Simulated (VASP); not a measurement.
## Sb2Pd: energy above the fitted minimum against volume, fitted and tested on a withheld row

System: Sb2Pd, 8 Sb and 4 Pd in the cell, space group Pa-3. From the study “Sb2Pd: structure and properties in VASP”.

Method: Birch-Murnaghan fit, PBEsol; plane waves and PAW (VASP 6.6.1). The k-sampling is coarse for a metal, so the Fermi level, pressures and the shape of the cell carry errors. No search among competing phases was made, and a listed structure need not be the one stable at ambient conditions. All values are for a static lattice at zero temperature.

The table, with one value held back:

| volume (Å³/atom) | energy above the fitted minimum (eV/atom) |
| --- | --- |
| 21.138 | 0.03074 |
| 21.588 | ? |
| 22.038 | 0.00339 |
| 22.488 | 0.00002 |
| 22.937 | 0.00247 |
| 23.387 | 0.01014 |
| 23.837 | 0.02243 |

**Question.** Fit the rows given and predict the energy above the fitted minimum at volume = 21.588 Å³/atom.

**Law.** Energy against volume follows the Birch–Murnaghan form, which is a polynomial in the Eulerian strain: third order, a cubic in t = (V/22.488)^(−2/3) − 1. In symbols, E = c0 + c1 t + c2 t² + c3 t³, with energy above the fitted minimum in eV/atom.

**Fit.** Least squares on 6 rows gives c0 = 1.3128e-5, c1 = 0.0253959, c2 = 16.394 and c3 = 7.33917.

| volume (Å³/atom) | t | computed | fit | computed − fit |
| --- | --- | --- | --- | --- |
| 21.138 | 0.042137 | 0.03074 | 0.030740 | 0.000000 |
| 22.038 | 0.013567 | 0.00339 | 0.003394 | -0.000004 |
| 22.488 | 0 | 0.00002 | 0.000013 | 0.000007 |
| 22.937 | -0.013093 | 0.00247 | 0.002475 | -0.000005 |
| 23.387 | -0.025794 | 0.01014 | 0.010139 | 0.000001 |
| 23.837 | -0.038094 | 0.02243 | 0.022430 | 0.000000 |

The slope vanishes at t = -7.75e-4, so the minimum lies at V = 22.488 × (1 + t)^(−3/2) = 22.51 Å³/atom. There B = V d²E/dV² = (4/9)(1 + t)² (d²E/dt²) / V = 103 GPa.

**Prediction.** At volume = 21.588 Å³/atom, t = 0.027604, so the law predicts 0.013360 eV/atom. The computed value is 0.01338 eV/atom, 0.000020 above the prediction. The row lies between fitted rows, so this is an interpolation. The miss is 5.4 times the rms residual of the fit, 0.000004.

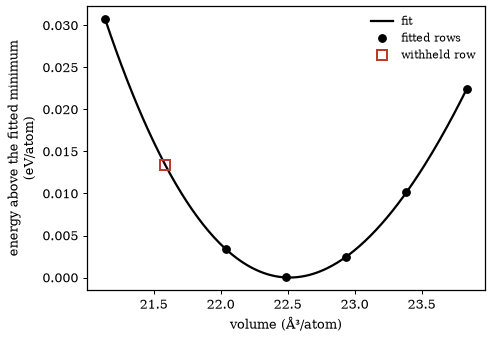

The rows, the fitted law and the withheld row.

Measured cost of this study's runs, whether or not they are used above (VASP, Sb2Pd, 12 atoms, cutoff 400 eV), all on 8 MPI ranks of Intel Xeon Platinum 8259CL at 2.50GHz (Skylake/Cascade Lake), shared host:

| run | level | k-mesh | runs | wall time |
| --- | --- | --- | --- | --- |
| cell relaxation | PBEsol | 4×4×4 | 1 | 2.3 min |
| SCF | PBEsol | 4×4×4 | 8 | 24 to 39 s each |
| SCF and bands | PBEsol | 4×4×4 | 1 | 1.9 min |
| SCF and DOS | PBEsol | 6×6×6 | 1 | 47 s |
| SCF and bands | PBEsol, spin-orbit | 4×4×4 | 1 | 6.6 min |

[Hosts, paths, dates, database ids (printed as entryN), source tags and the programs' standing remarks are cut or masked in the printed files.]

[A measured line is paired with the nearest computed mode of its activity, which favours agreement.]

[In band tables of VASP the shares of atoms and orbitals are scaled to a sum of 1 inside the atoms' spheres.]
